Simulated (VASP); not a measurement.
# Electron bands of BiClO

BiClO, tetragonal, space group P4/nmm (No. 129); a = 3.886 Å and c = 7.349 Å. The bands below were calculated in VASP with the PBEsol functional and spin–orbit coupling (5 × 5 × 3 k-points). Zero is the top of the valence band.

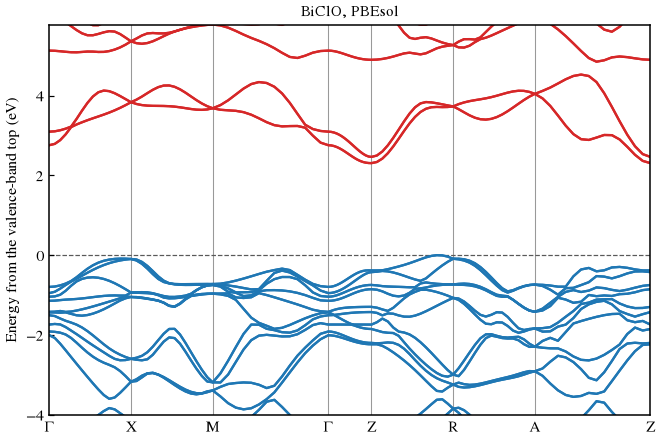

**Where on the path is the highest filled state?** Between R and Z (about 20 % of the way from R).

**Where is the bottom of the conduction band?** At Z.

**Is the gap on this path direct, and how large is it?** Indirect, 2.31 eV; the smallest vertical gap is 2.69 eV.

Gaps from PBEsol tend to fall short of measured ones, often by a third or more.

The run (VASP, SCF and bands, PBEsol, spin-orbit, BiClO, 6 atoms, k-mesh 5×5×3, cutoff 520 eV) took 4.3 min on 8 MPI ranks of Intel Xeon 6975P-C (Granite Rapids), shared host.
